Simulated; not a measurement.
# SbH2+ (triplet): one geometry, many settings at distance Sb1–H2 = 2.674 Å

What do other methods and options give for SbH2+ (triplet) at this geometry, and how long do they take?

Computed with an electronic-structure code, Gaussian basis. Level: the settings change from run to run.

13 further runs of the same task are left out: 11 that didn't finish, 2 set aside as unsound or not needed.

## (1) The geometry

The geometry derives from a PBE0/def2-TZVP stationary point (not a proven minimum). One bond is set to the value named and the two fragments are kept rigid. No spin-orbit coupling is included. Elements past krypton take def2 core potentials.

3 atoms, charge 1, spin multiplicity 3.

Atoms are counted from 1 here; the program's logs count them from 0.

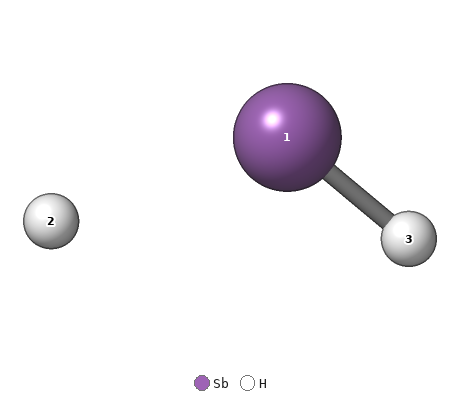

The structure; antimony purple, hydrogen white; atoms are numbered from 1 in the order of the file.

Coordinates:

```xyz
3
H2Sb
Sb    0.00000   -0.01760    0.00696
H     0.00000    1.30676   -2.31604
H     0.00000    0.81978    1.47576
```

## (2) CISD/def2-SVPD

The input, in.yaml:

```yaml
crystal:
  periodic: [false, false, false]
  atoms:
    - {symbol: Sb, position_ang: [0.000000, -0.017604, 0.006956]}
    - {symbol: H, position_ang: [0.000000, 1.306762, -2.316045]}
    - {symbol: H, position_ang: [0.000000, 0.819775, 1.475759]}
basis:
  gaussian: {orbitals: def2-SVPD}
total_charge: 1
magnetization: {spin_polarized: false, initial_magnetization: 2}
correlation: {active_space: {ras: {orbitals: [2, 2, 35], electrons: 6, max_holes: 2, max_particles: 2}, fixed_orbitals: true}}
output: {forces: true}
```

On the command line:

```sh
> dft run in.yaml --threads 1 --pin off --events-out ev --progress --plain --max-ram 2393MiB
```

What it wrote:

```text
Functional definition: HF
  name "HF"
  cite "Fock, Z. Phys. 61, 126 (1930) doi:10.1007/BF01340294"
  parent pbe
  exchange = exact_x
  correlation = 0
573 factors; integrals over basis functions are off by at most 3.6e-4 eV
mean field evaluation 1: about -6529.6508 eV, gradient 7.9e0 eV
mean field evaluation 2: about -6529.6593 eV, gradient 7.9e0 eV
mean field evaluation 4: about -6530.7868 eV, gradient 2.4e0 eV
mean field evaluation 8: about -6531.2443 eV, gradient 7.3e-1 eV
mean field evaluation 16: about -6531.2491 eV, gradient 2.6e-6 eV
mean field evaluation 32: about -6530.9907 eV, gradient 9.7e-1 eV
mean field -6531.24914005 eV, -240.0189788571 hartree, gradient 2.6e-6 eV, S^2 2.000000; 6 other end points of the search recorded, 0 dependent functions left out
reference -6531.24914005 eV, -240.0189788571 hartree; 13, 11 occupied and 35, 37 virtual orbitals, 573 factors
state -6533.53338223 eV, -240.1029232090 hartree
the calculation of the forces begins
Total energy: -6533.53338223 eV, -240.1029232090 hartree
Atom 0 at     0.000000    -0.017604     0.006956 Å, force     0.000000    -0.170337    -0.823546 eV/Å
Atom 1 at     0.000000     1.306762    -2.316045 Å, force    -0.000000    -0.179186     0.492849 eV/Å
Atom 2 at     0.000000     0.819775     1.475759 Å, force    -0.000000     0.349524     0.330697 eV/Å
Dipole moment:     0.000000     0.107478    -0.097794 e Å
```

Run time: 8 s. Hardware: 1 thread of Intel Xeon at 2.50GHz, shared host.

From the report: 24,976 determinants.

## (3) BCCD/def2-SVP

The input, in.yaml:

```yaml
crystal:
  periodic: [false, false, false]
  atoms:
    - {symbol: Sb, position_ang: [0.000000, -0.017604, 0.006956]}
    - {symbol: H, position_ang: [0.000000, 1.306762, -2.316045]}
    - {symbol: H, position_ang: [0.000000, 0.819775, 1.475759]}
basis:
  gaussian: {orbitals: def2-SVP}
total_charge: 1
magnetization: {spin_polarized: false, initial_magnetization: 2}
hamiltonian: {xc: {name: PBE}}
correlation: {method: bccd, electrons: all}
```

The command is unchanged.

What it wrote, cut to the lines that bear on the results:

```text
Functional definition: PBE
  name "PBE"
  cite "Perdew, Burke & Ernzerhof, Phys. Rev. Lett. 77, 3865 (1996) doi:10.1103/PhysRevLett.77.3865"
  parent pbe
[...]
436 factors; integrals over basis functions are off by at most 5.6e-4 eV
[...]
mean field -6557.59543043 eV, -240.9871871703 hartree, gradient 4.4e-6 eV, S^2 2.000000; 7 other end points of the search recorded, 0 dependent functions left out
[...]
reference -6530.62960335 eV, -239.9962113034 hartree; 13, 11 occupied and 23, 25 virtual orbitals, 436 factors
second order -2.79901107 eV of doubles, -0.45355704 eV of singles
cycle   1  -3.57702655 eV  change   -3.2e-1 eV  update   6.0e-2
[...]
cycle  14  -3.75187653 eV  change   -1.6e-6 eV  update   1.4e-5
Total energy: -6534.38147989 eV, -240.1340902230 hartree
```

Wall time 10 s (1 thread of Intel Xeon at 2.50GHz, shared host).

From the report: correlation -3.7519 eV; largest double amplitude 0.08.

## (4) MP2 on UHF/def2-SVP

Changes to in.yaml since step 3:

```diff
@@ -9,4 +9,3 @@
 total_charge: 1
-magnetization: {spin_polarized: false, initial_magnetization: 2}
-hamiltonian: {xc: {name: PBE}}
-correlation: {method: bccd, electrons: all}
+magnetization: {spin_polarized: true, initial_magnetization: 2}
+correlation: {method: mp2, electrons: valence}
```

The command is unchanged.

What it wrote:

```text
Functional definition: HF
  name "HF"
  cite "Fock, Z. Phys. 61, 126 (1930) doi:10.1007/BF01340294"
  parent pbe
  exchange = exact_x
  correlation = 0
436 factors; integrals over basis functions are off by at most 5.6e-4 eV
mean field evaluation 1: about -6529.6844 eV, gradient 7.1e0 eV
mean field evaluation 2: about -6529.7055 eV, gradient 7.1e0 eV
mean field evaluation 4: about -6531.0144 eV, gradient 2.6e0 eV
mean field evaluation 8: about -6531.3534 eV, gradient 1.4e-2 eV
mean field evaluation 16: about -6530.7945 eV, gradient 2.8e-1 eV
mean field evaluation 32: about -6530.3180 eV, gradient 5.8e0 eV
mean field -6531.35338755 eV, -240.0228098820 hartree, gradient 3.6e-6 eV, S^2 2.079824; 8 other end points of the search recorded, 0 dependent functions left out
4 core orbitals not correlated: weight in the atoms' cores, before any rotation towards them, 1.000 or more for the frozen orbitals, at most 0.000 for the correlated occupied ones
reference -6531.35338755 eV, -240.0228098820 hartree; 9, 7 occupied and 23, 25 virtual orbitals, 436 factors
second order -2.05677049 eV of doubles, -0.00000000 eV of singles
Total energy: -6533.41015804 eV, -240.0983948033 hartree
```

It took 2.4 s on 1 thread of Intel Xeon at 2.50GHz, shared host.

From the report: ⟨S²⟩ of the determinant 2.080 (pure triplet: 2.00).

## (5) BCCD(T) on ROHF/def2-SVP

Changes to in.yaml since step 4:

```diff
@@ -9,3 +9,5 @@
 total_charge: 1
-magnetization: {spin_polarized: true, initial_magnetization: 2}
-correlation: {method: mp2, electrons: valence}
+magnetization: {spin_polarized: false, initial_magnetization: 2}
+hamiltonian: {pseudopotentials: {relativity: scalar}}
+correlation: {method: bccd_t, electrons: outside_noble_gas}
+output: {forces: true}
```

Same command.

What it wrote, cut to the lines that bear on the results:

```text
Functional definition: HF
  name "HF"
  cite "Fock, Z. Phys. 61, 126 (1930) doi:10.1007/BF01340294"
  parent pbe
[...]
436 factors; integrals over basis functions are off by at most 5.6e-4 eV
[...]
mean field -6531.19853498 eV, -240.0171191553 hartree, gradient 2.0e-6 eV, S^2 2.000000; 6 other end points of the search recorded, 0 dependent functions left out
[...]
determinant -6531.19853498 eV, -240.0171191553 hartree, with singles and doubles -6533.45519902 eV, -240.1000500289 hartree
determinant -6530.69770975 eV, -239.9987141673 hartree, with singles and doubles -6532.89007636 eV, -240.0792821543 hartree
9 core orbitals not correlated: weight in the atoms' cores, before any rotation towards them, 0.999 or more for the frozen orbitals, at most 0.000 for the correlated occupied ones
reference -6531.19853498 eV, -240.0171191553 hartree; 4, 2 occupied and 23, 25 virtual orbitals, 436 factors
second order -1.60391641 eV of doubles, -0.06379224 eV of singles
cycle   1  -2.26816903 eV  change   -3.3e-2 eV  update   1.6e-2
[...]
cycle  18  -2.26765849 eV  change    7.2e-8 eV  update   1.9e-7
perturbative correction -0.04702999 eV, -0.0017283202 hartree
[...]
Total energy: -6533.51322346 eV, -240.1021823879 hartree
Relativity: scalar
Atom 0 at     0.000000    -0.017604     0.006956 Å, force    -0.000000    -0.105064    -0.879007 eV/Å
Atom 1 at     0.000000     1.306762    -2.316045 Å, force    -0.000000    -0.224604     0.554245 eV/Å
Atom 2 at     0.000000     0.819775     1.475759 Å, force     0.000000     0.329668     0.324762 eV/Å
Dipole moment:     0.000000     0.111054    -0.064348 e Å
```

Wall time 8.5 s (1 thread of Intel Xeon at 2.50GHz, shared host).

From the report: correlation -2.3147 eV; largest double amplitude 0.08.

## (6) BCCD(T)/def2-SVP

The input, in.yaml:

```yaml
crystal:
  periodic: [false, false, false]
  atoms:
    - {symbol: Sb, position_ang: [0.000000, -0.017604, 0.006956]}
    - {symbol: H, position_ang: [0.000000, 1.306762, -2.316045]}
    - {symbol: H, position_ang: [0.000000, 0.819775, 1.475759]}
basis:
  gaussian: {orbitals: def2-SVP, point_charges: [{charge: -0.50, position_ang: [2.624, 0.218, -0.264]}]}
total_charge: 1
magnetization: {spin_polarized: true, initial_magnetization: 2}
hamiltonian: {xc: {name: r2SCAN}}
correlation: {method: bccd_t, electrons: outside_noble_gas}
```

Same command.

What it wrote, cut to the lines that bear on the results:

```text
Functional definition: r2SCAN
  name "r2SCAN"
  cite "Furness, Kaplan, Ning, Perdew & Sun, J. Phys. Chem. Lett. 11, 8208 (2020) doi:10.1021/acs.jpclett.0c02405"
  cite "Furness, Kaplan, Ning, Perdew & Sun, J. Phys. Chem. Lett. 11, 9248 (2020) doi:10.1021/acs.jpclett.0c03077"
  parent r2scan
[...]
436 factors; integrals over basis functions are off by at most 5.6e-4 eV
[...]
mean field -6562.94184827 eV, -241.1836644022 hartree, gradient 1.6e-6 eV, S^2 2.039864; 4 other end points of the search recorded, 0 dependent functions left out
9 core orbitals not correlated: weight in the atoms' cores, before any rotation towards them, 0.999 or more for the frozen orbitals, at most 0.000 for the correlated occupied ones
reference -6533.58097900 eV, -240.1046723580 hartree; 4, 2 occupied and 23, 25 virtual orbitals, 436 factors
second order -1.69331463 eV of doubles, -0.24378496 eV of singles
cycle   1  -2.30167362 eV  change   -3.7e-1 eV  update   5.7e-2
[...]
cycle  22  -2.49500191 eV  change   -3.9e-6 eV  update   3.3e-6
perturbative correction -0.04280606 eV, -0.0015730937 hartree
Total energy: -6536.11878697 eV, -240.1979350806 hartree
```

Wall time 8 s (1 thread of Intel Xeon at 2.50GHz, shared host).

From the report: ⟨S²⟩ of the determinant 2.040 (pure triplet: 2.00); correlation -2.5378 eV; largest double amplitude 0.07.

## (7) MP2 on UHF/def2-SVP

The input, in.yaml:

```yaml
crystal:
  periodic: [false, false, false]
  atoms:
    - {symbol: Sb, position_ang: [0.000000, -0.017604, 0.006956]}
    - {symbol: H, position_ang: [0.000000, 1.306762, -2.316045]}
    - {symbol: H, position_ang: [0.000000, 0.819775, 1.475759]}
basis:
  gaussian: {orbitals: def2-SVP}
total_charge: 1
magnetization: {spin_polarized: true, initial_magnetization: 2}
correlation: {method: mp2, electrons: outside_noble_gas}
scf: {lower_state_search: full}
```

The command is unchanged.

What it wrote, cut to the lines that bear on the results:

```text
Functional definition: HF
  name "HF"
  cite "Fock, Z. Phys. 61, 126 (1930) doi:10.1007/BF01340294"
  parent pbe
[...]
436 factors; integrals over basis functions are off by at most 5.6e-4 eV
[...]
mean field -6531.35338755 eV, -240.0228098820 hartree, gradient 3.6e-6 eV, S^2 2.079824; 13 other end points of the search recorded, 0 dependent functions left out
9 core orbitals not correlated: weight in the atoms' cores, before any rotation towards them, 0.999 or more for the frozen orbitals, at most 0.000 for the correlated occupied ones
reference -6531.35338755 eV, -240.0228098820 hartree; 4, 2 occupied and 23, 25 virtual orbitals, 436 factors
second order -1.52813075 eV of doubles, -0.00000000 eV of singles
Total energy: -6532.88151830 eV, -240.0789676513 hartree
```

It took 4 s on 1 thread of Intel Xeon at 2.50GHz, shared host.

From the report: ⟨S²⟩ of the determinant 2.080 (pure triplet: 2.00).

## (8) MRCISD+Q(relaxed)(2,3)/def2-SVP

Changes to in.yaml since step 7:

```diff
@@ -9,4 +9,3 @@
 total_charge: 1
-magnetization: {spin_polarized: true, initial_magnetization: 2}
-correlation: {method: mp2, electrons: outside_noble_gas}
-scf: {lower_state_search: full}
+magnetization: {spin_polarized: false, initial_magnetization: 2}
+correlation: {method: fic_mrcisd_q_relaxed, electrons: outside_noble_gas, active_space: {window: {electrons: 2, orbitals: 3}}}
```

Launched as before.

What it wrote, cut to the lines that bear on the results:

```text
Functional definition: HF
  name "HF"
  cite "Fock, Z. Phys. 61, 126 (1930) doi:10.1007/BF01340294"
  parent pbe
[...]
436 factors; integrals over basis functions are off by at most 5.6e-4 eV
[...]
mean field -6531.19819211 eV, -240.0171065549 hartree, gradient 2.0e-6 eV, S^2 2.000000; 6 other end points of the search recorded, 0 dependent functions left out
reference -6531.19819211 eV, -240.0171065549 hartree; 13, 11 occupied and 23, 25 virtual orbitals, 436 factors
state -6531.19819211 eV, -240.0171065549 hartree
contracted CI cycle   1: correlation 0.00000000 eV, 0.0000000000 hartree, residual 9.57e0 eV
contracted CI cycle   2: correlation -2.07321235 eV, -0.0761891488 hartree, residual 1.71e0 eV
contracted CI cycle   3: correlation -2.16397424 eV, -0.0795245865 hartree, residual 6.63e-1 eV
contracted CI cycle   4: correlation -2.17875879 eV, -0.0800679088 hartree, residual 2.77e-1 eV
contracted CI cycle   5: correlation -2.18221079 eV, -0.0801947674 hartree, residual 1.54e-1 eV
contracted CI cycle   6: correlation -2.18311563 eV, -0.0802280198 hartree, residual 8.06e-2 eV
contracted CI cycle   7: correlation -2.18329019 eV, -0.0802344347 hartree, residual 2.78e-2 eV
contracted CI cycle   8: correlation -2.18331136 eV, -0.0802352126 hartree, residual 9.70e-3 eV
contracted CI cycle   9: correlation -2.18331423 eV, -0.0802353181 hartree, residual 4.46e-3 eV
contracted CI cycle  10: correlation -2.18331491 eV, -0.0802353430 hartree, residual 2.10e-3 eV
contracted CI cycle  11: correlation -2.18331501 eV, -0.0802353467 hartree, residual 7.78e-4 eV
state -6531.19819211 eV, -240.0171065549 hartree; corrected -6533.55809635 eV, -240.1038314359 hartree
WARN: 1 active orbitals are nearly empty or full. The corrections depend on them more than the energy does, and are more stable in an active space without them
Total energy: -6533.55809635 eV, -240.1038314359 hartree
```

Wall time 8 s (1 thread of Intel Xeon at 2.50GHz, shared host).

From the report: 4 determinants; active occupations 1.00, 1.00, 0.00. The report marks this result as in doubt.

## (9) CISD/def2-SVP

Changes to in.yaml since step 8:

```diff
@@ -10,2 +10,3 @@
 magnetization: {spin_polarized: false, initial_magnetization: 2}
-correlation: {method: fic_mrcisd_q_relaxed, electrons: outside_noble_gas, active_space: {window: {electrons: 2, orbitals: 3}}}
+correlation: {active_space: {ras: {orbitals: [2, 2, 23], electrons: 6, max_holes: 2, max_particles: 2}, fixed_orbitals: true}}
+scf: {lower_state_search: off}
```

The command is unchanged.

What it wrote:

```text
Functional definition: HF
  name "HF"
  cite "Fock, Z. Phys. 61, 126 (1930) doi:10.1007/BF01340294"
  parent pbe
  exchange = exact_x
  correlation = 0
these checks for a lower state are left out or cut short: stability, starts, cluster_reference, orbital_swaps, neighbouring_geometries, increment
436 factors; integrals over basis functions are off by at most 5.6e-4 eV
mean field evaluation 1: about -6529.5990 eV, gradient 7.8e0 eV
mean field evaluation 2: about -6529.6199 eV, gradient 7.8e0 eV
mean field evaluation 4: about -6530.7419 eV, gradient 2.4e0 eV
mean field evaluation 8: about -6531.1928 eV, gradient 6.9e-1 eV
mean field evaluation 16: about -6531.1982 eV, gradient 1.8e-6 eV
mean field -6531.19819211 eV, -240.0171065549 hartree, gradient 2.0e-6 eV, S^2 2.000000; 0 other end points of the search recorded, 0 dependent functions left out
reference -6531.19819211 eV, -240.0171065549 hartree; 13, 11 occupied and 23, 25 virtual orbitals, 436 factors
state -6533.40611323 eV, -240.0982461594 hartree
Total energy: -6533.40611323 eV, -240.0982461594 hartree
Checks for a lower state left out: stability, starts, cluster_reference, orbital_swaps, neighbouring_geometries, increment
```

It took 1.6 s on 1 thread of Intel Xeon at 2.50GHz, shared host.

From the report: 10,968 determinants.

## (10) CASSCF(2,10)/def2-SVP

Changes to in.yaml since step 9:

```diff
@@ -10,3 +10,4 @@
 magnetization: {spin_polarized: false, initial_magnetization: 2}
-correlation: {active_space: {ras: {orbitals: [2, 2, 23], electrons: 6, max_holes: 2, max_particles: 2}, fixed_orbitals: true}}
-scf: {lower_state_search: off}
+hamiltonian: {pseudopotentials: {relativity: scalar}}
+correlation: {active_space: {window: {electrons: 2, orbitals: 10}, states: [{multiplicity: 3, weights: [0.5, 0.5, 1, 1]}]}}
+output: {forces: true}
```

The command is unchanged.

What it wrote, cut to the lines that bear on the results:

```text
Functional definition: HF
  name "HF"
  cite "Fock, Z. Phys. 61, 126 (1930) doi:10.1007/BF01340294"
  parent pbe
[...]
754 factors; integrals over basis functions are off by at most 1.7e-7 eV
[...]
mean field -6531.19857602 eV, -240.0171206634 hartree, gradient 1.8e-6 eV, S^2 2.000000; 6 other end points of the search recorded, 0 dependent functions left out
reference -6531.19857602 eV, -240.0171206634 hartree; 13, 11 occupied and 23, 25 virtual orbitals, 754 factors
state -6530.96731958 eV, -240.0086221461 hartree
state -6530.37249312 eV, -239.9867626768 hartree
state -6526.35996301 eV, -239.8393049148 hartree
state -6524.86272882 eV, -239.7842825733 hartree
[...]
Total energy: -6527.29753273 eV, -239.8737599665 hartree
Relativity: scalar
Atom 0 at     0.000000    -0.017604     0.006956 Å, force    -0.000000    -0.481122    -1.394861 eV/Å
Atom 1 at     0.000000     1.306762    -2.316045 Å, force    -0.000000    -0.114263    -0.057684 eV/Å
Atom 2 at     0.000000     0.819775     1.475759 Å, force     0.000000     0.595385     1.452545 eV/Å
Dipole moment:    -0.000000     0.293855    -0.510226 e Å
```

Wall time 21 s (1 thread of Intel Xeon at 2.50GHz, shared host).

From the report: 100 determinants; active occupations (of the averaged states) 0.67, 0.50, 0.50, 0.33, 0.00, 0.00, 0.00, 0.00, 0.00, 0.00.

## (11) The runs in one table

Where basis and cores are those of an earlier FCI/def2-SVP run (-6533.5368 eV), and the state is the same kind, the miss against it is given. † marks a result that the program doubts.

```
                                                         level         correlated  functions  energy (eV)  from FCI (meV)   time
                                                CISD/def2-SVPD  outside noble gas         48   -6533.5334                    8 s
                               BCCD/def2-SVP (on PBE orbitals)                all         36   -6534.3815                   10 s
                                           MP2 on UHF/def2-SVP            valence         36   -6533.4102                  2.4 s
                     BCCD(T) on ROHF/def2-SVP (relativity set)  outside noble gas         36   -6533.5132                  8.5 s
  BCCD(T)/def2-SVP (beside a point charge, on r2SCAN orbitals)  outside noble gas         36   -6536.1188                    8 s
                                           MP2 on UHF/def2-SVP  outside noble gas         36   -6532.8815           655.3    4 s
                             MRCISD+Q(relaxed)(2,3)/def2-SVP †  outside noble gas         36   -6533.5581           -21.3    8 s
                                                 CISD/def2-SVP  outside noble gas         36   -6533.4061           130.7  1.6 s
CASSCF(2,10)/def2-SVP (mean of several states, relativity set)                            36   -6527.2975                   21 s
```

## (12) Outcome

| quantity | value |
| --- | --- |
| runs | 9 |
| quickest | CISD/def2-SVP, 1.6 s |
| slowest | CASSCF(2,10)/def2-SVP (mean of several states, relativity set), 21 s |

**Reading.** Total energies in different bases, with other cores or another treatment of relativity can't be set against each other. CASSCF(2,10)/def2-SVP (mean of several states, relativity set) took 13 times as long as CISD/def2-SVP; the jobs differ in more than the method. Among the correlated runs with a miss given, it spans -21 to +655 meV.
